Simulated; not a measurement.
# CH6O2Sn: vertical ionisation energy

Aim: the vertical ionisation energy of CH6O2Sn, as cation minus neutral at the neutral's geometry, on several levels, and how well −ε(HOMO) stands in for it.

Computed with an electronic-structure code, Gaussian basis. Level: unrestricted cation, the program's frozen cores in correlated methods.

Levels to be run: UKS PBE-D4/def2-TZVPP; UKS r2SCAN-D4/def2-TZVPP; UKS PBE0-D4/def2-TZVPP; UKS B3LYP-D4/def2-TZVPP; UKS wB97X-V/def2-TZVPP; UKS wB97M-V/def2-TZVPP; UKS B2PLYP/def2-TZVPP; UHF-CCSD(T)/def2-TZVPP; UHF-MP2/def2-QZVPP; extrapolation to the limit; then −ε(HOMO) from the neutral's earlier runs with LDA (SPW92), PBE-D4, revPBE-D4, BLYP-D4, r2SCAN-D4, B97M-V, PBE0-D4, B3LYP-D4, r2SCANh-D4, r2SCAN0-D4, HSE06-D4, BHLYP-D4, CAM-B3LYP-D4, LC-ωPBE, ωB97X-V, ωB97M-V.

### Step 1. The geometry

An earlier PBE0-D4 in a triple-zeta def2 set relaxation fixed the geometry. Sn takes the def2 core potential; no spin-orbit term is included.

SMILES `[CH3][SnH]([OH])[OH]`, 10 atoms, charge 0, spin multiplicity 1.

Atoms are counted from 1 here; the program's logs count them from 0.

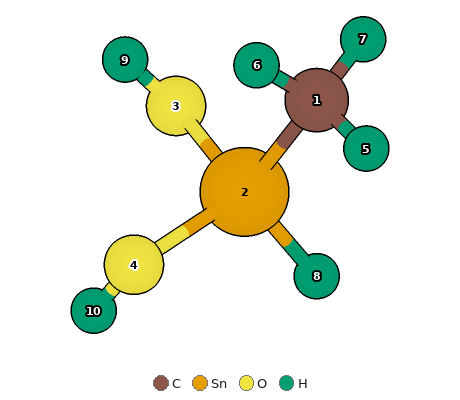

The structure; carbon brown, tin amber, oxygen yellow, hydrogen teal; atoms are numbered from 1 in the order of the file.

Geometry (Å):

```tsv
atom	x (Å)	y (Å)	z (Å)
C1	-1.3643	0.7975	-0.0598
Sn2	0.2127	-0.6116	-0.2076
O3	0.8788	-1.1540	1.5625
O4	1.6577	0.4057	-1.0721
H5	-1.8399	0.9288	-1.0317
H6	-0.9490	1.7514	0.2653
H7	-2.1043	0.4547	0.6629
H8	-0.0470	-2.1017	-0.9933
H9	1.1826	-0.4147	2.0940
H10	2.4558	-0.1072	-1.2170
```

### Step 2. Cation, UKS PBE-D4/def2-TZVPP

in.yaml reads:

```yaml
crystal:
  periodic: [false, false, false]
  atoms:
    - {symbol: C, position_ang: [-1.364276, 0.797466, -0.059822]}
    - {symbol: Sn, position_ang: [0.212713, -0.611618, -0.207628]}
    - {symbol: O, position_ang: [0.878801, -1.154015, 1.562475]}
    - {symbol: O, position_ang: [1.657710, 0.405698, -1.072075]}
    - {symbol: H, position_ang: [-1.839872, 0.928778, -1.031687]}
    - {symbol: H, position_ang: [-0.948996, 1.751365, 0.265269]}
    - {symbol: H, position_ang: [-2.104313, 0.454732, 0.662905]}
    - {symbol: H, position_ang: [-0.046963, -2.101712, -0.993276]}
    - {symbol: H, position_ang: [1.182625, -0.414670, 2.093989]}
    - {symbol: H, position_ang: [2.455770, -0.107225, -1.217050]}
basis:
  gaussian: {orbitals: def2-TZVPP}
total_charge: 1
magnetization: {spin_polarized: true, initial_magnetization: 1}
hamiltonian: {xc: pbe, dispersion: d4}
```

Command:

```bash
dft run in.yaml --threads 2 --pin off --events-out ev --progress --plain --max-ram 32768MiB --backend cpu
```

The log of the run:

```text
Functional definition: PBE
  name "PBE"
  cite "Perdew, Burke & Ernzerhof, Phys. Rev. Lett. 77, 3865 (1996) doi:10.1103/PhysRevLett.77.3865"
  parent pbe
  parameter kappa = 0.804
  parameter beta = 0.06672455060314922
  exchange = pbe_x(kappa = kappa, mu = beta*pi^2/3)
  correlation = pbe_c(beta = beta)
1224 factors; their error is unknown
mean field evaluation 1: about -11007.3919 eV, gradient 1.0e2 eV
mean field evaluation 2: about -10705.2250 eV, gradient 2.2e2 eV
mean field evaluation 4: about -11033.4803 eV, gradient 5.7e1 eV
mean field evaluation 8: about -11046.4202 eV, gradient 1.6e1 eV
mean field evaluation 16: about -11047.9801 eV, gradient 2.2e-1 eV
mean field evaluation 32: about -11047.9647 eV, gradient 1.2e-5 eV
mean field -11047.96469588 eV, -406.0052139943 hartree, gradient 1.2e-5 eV, S^2 0.753460; 6 other end points of the search recorded, 0 dependent functions left out
reference -11047.96474074 eV, -406.0052156426 hartree; 25, 24 occupied and 202, 203 virtual orbitals, 1224 factors
Total energy: -11048.11498162 eV, -406.0107368931 hartree
```

Run time: 23 s. Hardware: 2 threads, shared host; peak memory 0.66 GiB.

Less the neutral's -11057.8390 eV (earlier run), this gives 9.724 eV. ⟨S²⟩ = 0.753.

### Step 3. Cation, UKS r2SCAN-D4/def2-TZVPP

in.yaml, as its differences from that of step 2:

```diff
@@ -17,2 +17,2 @@
 magnetization: {spin_polarized: true, initial_magnetization: 1}
-hamiltonian: {xc: pbe, dispersion: d4}
+hamiltonian: {xc: r2scan, dispersion: d4}
```

The command is unchanged.

The log of the run, cut to the lines that bear on the results:

```text
Functional definition: r2SCAN
  name "r2SCAN"
  cite "Furness, Kaplan, Ning, Perdew & Sun, J. Phys. Chem. Lett. 11, 8208 (2020) doi:10.1021/acs.jpclett.0c02405"
  cite "Furness, Kaplan, Ning, Perdew & Sun, J. Phys. Chem. Lett. 11, 9248 (2020) doi:10.1021/acs.jpclett.0c03077"
  parent r2scan
[...]
1224 factors; their error is unknown
[...]
mean field -11053.34747755 eV, -406.2030275718 hartree, gradient 2.8e-5 eV, S^2 0.757870; 8 other end points of the search recorded, 0 dependent functions left out
reference -11053.34749210 eV, -406.2030281067 hartree; 25, 24 occupied and 202, 203 virtual orbitals, 1224 factors
Total energy: -11053.38352859 eV, -406.2043524232 hartree
```

Wall time 43 s (2 threads, shared host); peak memory 0.73 GiB.

The neutral molecule at this level: -11063.3052 eV. Difference: 9.922 eV. ⟨S²⟩ = 0.758.

### Step 4. Cation, UKS PBE0-D4/def2-TZVPP

in.yaml, as its differences from that of step 3:

```diff
@@ -17,2 +17,2 @@
 magnetization: {spin_polarized: true, initial_magnetization: 1}
-hamiltonian: {xc: r2scan, dispersion: d4}
+hamiltonian: {xc: pbe0, dispersion: d4}
```

The command is unchanged.

The log of the run:

```text
Functional definition: PBE0
  name "PBE0"
  cite "Adamo & Barone, J. Chem. Phys. 110, 6158 (1999) doi:10.1063/1.478522"
  cite "Perdew, Burke & Ernzerhof, Phys. Rev. Lett. 77, 3865 (1996) doi:10.1103/PhysRevLett.77.3865"
  parent pbe
  parameter a = 0.25
  parameter kappa = 0.804
  parameter beta = 0.06672455060314922
  exchange = (1 - a)*pbe_x(kappa = kappa, mu = beta*pi^2/3) + a*exact_x
  correlation = pbe_c(beta = beta)
1297 factors; their error is unknown
mean field evaluation 1: about -11019.5310 eV, gradient 8.7e1 eV
mean field evaluation 2: about -10877.0412 eV, gradient 1.8e2 eV
mean field evaluation 4: about -11042.3989 eV, gradient 3.5e1 eV
mean field evaluation 8: about -11047.7294 eV, gradient 2.3e0 eV
mean field evaluation 16: about -11047.8500 eV, gradient 2.8e-1 eV
mean field evaluation 32: about -11047.8502 eV, gradient 2.7e-5 eV
mean field -11047.85024478 eV, -406.0010079937 hartree, gradient 2.7e-5 eV, S^2 0.762762; 4 other end points of the search recorded, 0 dependent functions left out
reference -11047.85027767 eV, -406.0010092024 hartree; 25, 24 occupied and 202, 203 virtual orbitals, 1297 factors
Total energy: -11047.97764137 eV, -406.0056897323 hartree
```

Wall time 24 s (2 threads, shared host); peak memory 0.74 GiB.

The neutral molecule at this level: -11058.2341 eV. Difference: 10.256 eV. ⟨S²⟩ = 0.763.

### Step 5. Cation, UKS B3LYP-D4/def2-TZVPP

in.yaml, as its differences from that of step 4:

```diff
@@ -17,2 +17,2 @@
 magnetization: {spin_polarized: true, initial_magnetization: 1}
-hamiltonian: {xc: pbe0, dispersion: d4}
+hamiltonian: {xc: {name: B3LYP}, dispersion: d4}
```

The command is unchanged.

The log of the run, cut to the lines that bear on the results:

```text
Functional definition: B3LYP
  name "B3LYP"
  cite "Stephens, Devlin, Chabalowski & Frisch, J. Phys. Chem. 98, 11623 (1994) doi:10.1021/j100096a001"
  cite "Becke, Phys. Rev. A 38, 3098 (1988) doi:10.1103/PhysRevA.38.3098"
  cite "Lee, Yang & Parr, Phys. Rev. B 37, 785 (1988) doi:10.1103/PhysRevB.37.785"
  cite "Vosko, Wilk & Nusair, Can. J. Phys. 58, 1200 (1980) doi:10.1139/p80-159"
[...]
1268 factors; their error is unknown
[...]
mean field -11055.70649725 eV, -406.2897199468 hartree, gradient 1.8e-5 eV, S^2 0.760279; 4 other end points of the search recorded, 0 dependent functions left out
reference -11055.70676045 eV, -406.2897296195 hartree; 25, 24 occupied and 202, 203 virtual orbitals, 1268 factors
Total energy: -11055.94980136 eV, -406.2986612079 hartree
```

Run time: 19 s. Hardware: 2 threads, shared host; peak memory 0.71 GiB.

Less the neutral's -11066.1842 eV (earlier run), this gives 10.234 eV. ⟨S²⟩ = 0.760.

### Step 6. Cation, UKS wB97X-V/def2-TZVPP

in.yaml, as its differences from that of step 5:

```diff
@@ -17,2 +17,2 @@
 magnetization: {spin_polarized: true, initial_magnetization: 1}
-hamiltonian: {xc: {name: B3LYP}, dispersion: d4}
+hamiltonian: {xc: {name: wB97X-V}}
```

The command is unchanged.

The log of the run, cut to the lines that bear on the results:

```text
Functional definition: wB97X-V
  name "wB97X-V"
  cite "Mardirossian & Head-Gordon, Phys. Chem. Chem. Phys. 16, 9904 (2014) doi:10.1039/C3CP54374A"
  cite "Becke, J. Chem. Phys. 107, 8554 (1997) doi:10.1063/1.475007"
  cite "Vydrov & Van Voorhis, J. Chem. Phys. 133, 244103 (2010) doi:10.1063/1.3521275"
[...]
      + integral(e_c_pw_opposite_spin*poly(b97_u_opposite, cos0, cos1)) + vv10(b, c)
1268 factors; their error is unknown
303 factors; integrals over basis functions are off by at most 8.3e-6 eV
[...]
mean field -11050.92473296 eV, -406.1139933503 hartree, gradient 1.6e-5 eV, S^2 0.768435; 6 other end points of the search recorded, 0 dependent functions left out
reference -11050.92473086 eV, -406.1139932734 hartree; 25, 24 occupied and 202, 203 virtual orbitals, 1268 factors
Total energy: -11050.92473086 eV, -406.1139932734 hartree
```

It took 83 s on 2 threads, shared host; peak memory 1.3 GiB.

The neutral molecule at this level: -11061.5677 eV. Difference: 10.643 eV. ⟨S²⟩ = 0.768.

### Step 7. Cation, UKS wB97M-V/def2-TZVPP

in.yaml, as its differences from that of step 6:

```diff
@@ -17,2 +17,2 @@
 magnetization: {spin_polarized: true, initial_magnetization: 1}
-hamiltonian: {xc: {name: wB97X-V}}
+hamiltonian: {xc: {name: wB97M-V}}
```

The command is unchanged.

The log of the run, cut to the lines that bear on the results:

```text
Functional definition: wB97M-V
  name "wB97M-V"
  cite "Mardirossian & Head-Gordon, J. Chem. Phys. 144, 214110 (2016) doi:10.1063/1.4952647"
  cite "Becke, J. Chem. Phys. 107, 8554 (1997) doi:10.1063/1.475007"
  cite "Vydrov & Van Voorhis, J. Chem. Phys. 133, 244103 (2010) doi:10.1063/1.3521275"
  # Of w^i u^j: cxij and so on, Table III.
[...]
  gx(w, u) = 1 - cx + cx01*u + cx10*w
  gss(w, u) = css00 + css04*u^4 + css10*w + css20*w^2 + css43*w^4*u^3
  gos(w, u) = cos00 + cos10*w + (cos20 + cos21*u)*w^2 + (cos60 + cos61*u)*w^6
[...]
      + integral(e_c_pw_mod_opposite_spin*gos(b97_w_opposite, b97_u_opposite)) + vv10(b, c)
1268 factors; their error is unknown
303 factors; integrals over basis functions are off by at most 8.3e-6 eV
[...]
mean field -11049.77977130 eV, -406.0719167857 hartree, gradient 1.7e-5 eV, S^2 0.764865; 6 other end points of the search recorded, 0 dependent functions left out
reference -11049.77982585 eV, -406.0719187901 hartree; 25, 24 occupied and 202, 203 virtual orbitals, 1268 factors
Total energy: -11049.77982585 eV, -406.0719187901 hartree
```

Run time: 95 s. Hardware: 2 threads, shared host; peak memory 1.3 GiB.

The neutral molecule at this level: -11060.3923 eV. Difference: 10.612 eV. ⟨S²⟩ = 0.765.

### Step 8. Cation, UKS B2PLYP (frozen core)/def2-TZVPP

in.yaml, as its differences from that of step 7:

```diff
@@ -17,2 +17,2 @@
 magnetization: {spin_polarized: true, initial_magnetization: 1}
-hamiltonian: {xc: {name: wB97M-V}}
+hamiltonian: {xc: {name: B2PLYP}}
```

The command is unchanged.

The log of the run, cut to the lines that bear on the results:

```text
Functional definition: B2PLYP
  name "B2PLYP"
  cite "Grimme, J. Chem. Phys. 124, 034108 (2006) doi:10.1063/1.2148954"
  cite "Becke, Phys. Rev. A 38, 3098 (1988) doi:10.1103/PhysRevA.38.3098"
  cite "Lee, Yang & Parr, Phys. Rev. B 37, 785 (1988) doi:10.1103/PhysRevB.37.785"
[...]
1520 factors; integrals over basis functions are off by at most 9.0e-4 eV
[...]
mean field -11035.28885666 eV, -405.5393854948 hartree, gradient 2.2e-6 eV, S^2 0.773917; 6 other end points of the search recorded, 0 dependent functions left out
7 core orbitals not correlated: weight in the atoms' cores, before any rotation towards them, 1.000 or more for the frozen orbitals, at most 0.000 for the correlated occupied ones
reference -11035.28902394 eV, -405.5393916423 hartree; 18, 17 occupied and 202, 203 virtual orbitals, 1520 factors
second order -31.58141689 eV of doubles, -0.00000000 eV of singles
Total energy: -11043.81600650 eV, -405.8527524716 hartree
```

It took 65 s on 2 threads, shared host; peak memory 0.91 GiB.

Less the neutral's -11054.3877 eV (earlier run), this gives 10.572 eV. ⟨S²⟩ = 0.774.

### Step 9. Cation, UHF-CCSD(T)/def2-TZVPP

in.yaml, as its differences from that of step 8:

```diff
@@ -17,2 +17,3 @@
 magnetization: {spin_polarized: true, initial_magnetization: 1}
-hamiltonian: {xc: {name: B2PLYP}}
+correlation: {method: ccsd_t}
+scf: {omitted_lower_state_checks: [cluster_reference]}
```

Command:

```bash
dft run in.yaml --threads 2 --pin off --events-out ev --progress --plain --max-ram 32768MiB --backend cuda --devices 0, --max-vram 18GiB
```

The log of the run, cut to the lines that bear on the results:

```text
Functional definition: HF
  name "HF"
  cite "Fock, Z. Phys. 61, 126 (1930) doi:10.1007/BF01340294"
  parent pbe
[...]
1520 factors; integrals over basis functions are off by at most 9.0e-4 eV
[...]
mean field -10999.08989518 eV, -404.2090981970 hartree, gradient 2.3e-6 eV, S^2 0.759205; 8 other end points of the search recorded, 0 dependent functions left out
7 core orbitals not correlated: weight in the atoms' cores, before any rotation towards them, 1.000 or more for the frozen orbitals, at most 0.000 for the correlated occupied ones
reference -10999.08989518 eV, -404.2090981970 hartree; 18, 17 occupied and 202, 203 virtual orbitals, 1520 factors
second order -25.44400731 eV of doubles, -0.00000000 eV of singles
cycle   1  -25.42534550 eV  change    1.9e-2 eV  update   1.2e-1
[...]
cycle  28  -26.32376584 eV  change   -2.9e-6 eV  update   1.7e-5
perturbative correction -0.95072604 eV, -0.0349385376 hartree
Total energy: -11026.36438706 eV, -405.2114172861 hartree
Checks for a lower state left out: cluster_reference
```

Wall time 16 s (1 × H100 (card shared with other runs) with 2 threads, shared host); peak host memory 0.85 GiB.

Less the neutral's -11037.0641 eV (earlier run), this gives 10.700 eV. ⟨S²⟩ = 0.759. T1 = 0.052 (report).

### Step 10. Cation, UHF-MP2/def2-QZVPP

in.yaml, as its differences from that of step 9:

```diff
@@ -14,6 +14,6 @@
 basis:
-  gaussian: {orbitals: def2-TZVPP}
+  gaussian: {orbitals: "def2-QZVPP.json"}
 total_charge: 1
 magnetization: {spin_polarized: true, initial_magnetization: 1}
-correlation: {method: ccsd_t}
+correlation: {method: mp2}
 scf: {omitted_lower_state_checks: [cluster_reference]}
```

Launched as before.

The log of the run, cut to the lines that bear on the results:

```text
Functional definition: HF
  name "HF"
  cite "Fock, Z. Phys. 61, 126 (1930) doi:10.1007/BF01340294"
  parent pbe
[...]
2639 factors; integrals over basis functions are off by at most 9.4e-4 eV
[...]
mean field -10999.41629492 eV, -404.2210931661 hartree, gradient 2.1e-6 eV, S^2 0.759329; 8 other end points of the search recorded, 0 dependent functions left out
7 core orbitals not correlated: weight in the atoms' cores, before any rotation towards them, 1.000 or more for the frozen orbitals, at most 0.000 for the correlated occupied ones
reference -10999.41629492 eV, -404.2210931661 hartree; 18, 17 occupied and 408, 409 virtual orbitals, 2639 factors
second order -32.53974366 eV of doubles, -0.00000000 eV of singles
Total energy: -11031.95603858 eV, -405.4169066896 hartree
Checks for a lower state left out: cluster_reference
```

Wall time 31 s (1 × H100 (card shared with other runs) with 2 threads, shared host); peak host memory 1 GiB.

The neutral molecule at this level: -11043.3001 eV. Difference: 11.344 eV. ⟨S²⟩ = 0.759.

### Step 11. Extrapolating to the complete basis

This step is arithmetic on the last runs, with X = 3 and 4: exp(−7.88√X) for Hartree-Fock, X^−2.97 for correlation; only MP2 was run in the larger set, so CCSD(T) minus MP2 is added from the smaller one.

```tsv
level	energy at the limit (eV)
HF	-10999.4613
MP2	-11037.2571
CCSD	-11038.1369
CCSD(T)	-11039.0876
```

This is no true limit for total energies: MP2 correlation changes by a factor of 1.28 from triple to quadruple zeta (about 1.07 in light molecules), because outer-core shells are correlated in sets not made for them. Much of that cancels between molecule and atoms or ions.

The neutral's limit, from its own earlier runs, is -11050.0096 eV in the additive form (MP2 limit plus CCSD(T) minus MP2 in triple zeta), in which the cation has -11039.0876 eV.

### Step 12. Ionisation energies side by side

Differences are taken before rounding.

```tsv
method	ionisation energy (eV)	from CCSD(T)/CBS (eV)	time
PBE-D4	9.72	-1.20	27 s
r2SCAN-D4	9.92	-1.00	50 s
PBE0-D4	10.26	-0.67	28 s
B3LYP-D4	10.23	-0.69	27 s
ωB97X-V	10.64	-0.28	95 s
ωB97M-V	10.61	-0.31	1.9 min
B2PLYP	10.57	-0.35	75 s
HF/def2-TZVPP	9.42	-1.50	
MP2/def2-TZVPP	11.21	+0.29	
CCSD/def2-TZVPP	10.70	-0.22	
CCSD(T)/def2-TZVPP	10.70	-0.22	26 s (GPU)
CCSD(T)/CBS	10.92	0	66 s (GPU)
```

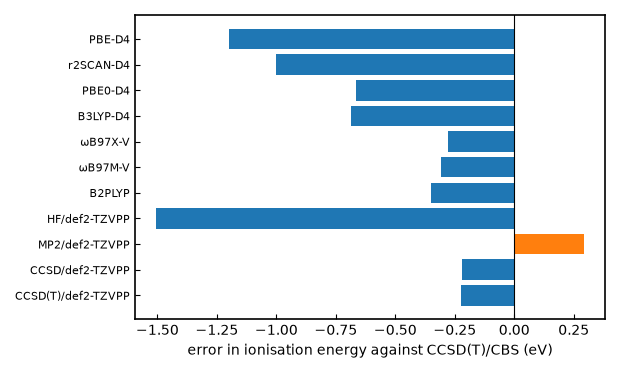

How far each level lands from CCSD(T)/CBS.

Some runs used a GPU and others CPU threads alone; cost is compared among the CPU runs only.

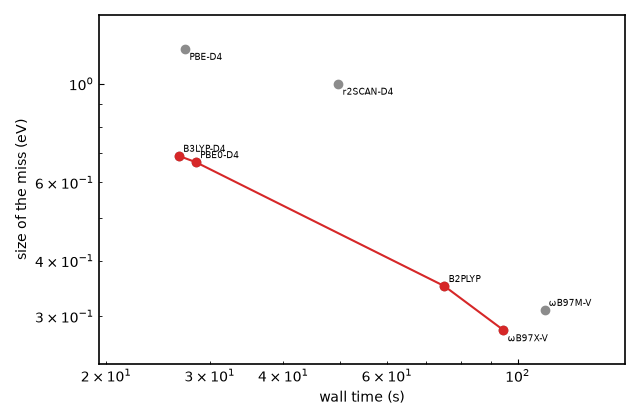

Miss against cost. Red marks the levels that no quicker level drawn beats. Times are from a shared host.

Times add the cation's run and the neutral's; HF, MP2 and CCSD come out of the CCSD(T) runs.

Orbital estimates, from the neutral's runs:

```tsv
functional	−ε(HOMO) (eV)	by energy difference (eV)
LDA (SPW92)	6.78	
PBE-D4	6.60	9.72
revPBE-D4	6.53	
BLYP-D4	6.51	
r2SCAN-D4	6.96	9.92
B97M-V	7.06	
PBE0-D4	8.21	10.26
B3LYP-D4	7.96	10.23
r2SCANh-D4	7.57	
r2SCAN0-D4	8.46	
HSE06-D4	7.81	
BHLYP-D4	9.61	
CAM-B3LYP-D4	9.66	
LC-ωPBE	11.01	
ωB97X-V	10.66	10.64
ωB97M-V	10.56	10.61
```

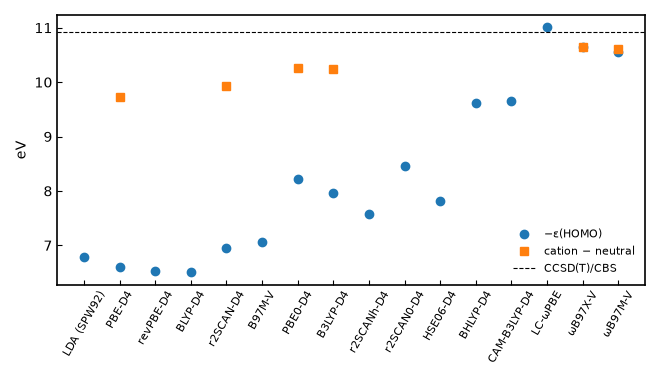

Orbital estimates and energy differences by functional.

### Step 13. Outcome

```
                        quantity               value
  ionisation energy, CCSD(T)/CBS            10.92 eV
nearest functional by difference  ωB97X-V (-0.28 eV)
                nearest −ε(HOMO)  LC-ωPBE (+0.09 eV)
                 −ε(HOMO) of PBE             6.60 eV
                T1 of the cation               0.052
```

**Reading.** Energy differences with functionals land within 1.20 eV of the reference. −ε(HOMO) of PBE misses by 4.3 eV, since self-interaction lifts the level. Among orbital estimates LC-ωPBE comes nearest. Hartree-Fock falls 1.50 eV short, as the neutral has more correlation energy than the cation. The cation's T1 (from the report) is 0.052, above the customary mark of 0.045 for open shells, so the coupled-cluster value is less safe. Correlated methods include outer-core shells of Sn, which these sets cover unevenly. With outer-core shells in play the reference is unsure by up to some tenths of an eV, so close misses can't be ranked.

For cost: ωB97X-V gets within 0.28 eV in 95 s; the quickest level in the cost chart, B3LYP-D4, takes 27 s and misses by 0.69 eV.

Hardware for the timed runs behind this: 2 threads (processor not recorded), plus one NVIDIA H100 GPU for 2 of the runs. Some GPUs were shared with other jobs. The program was a development build.
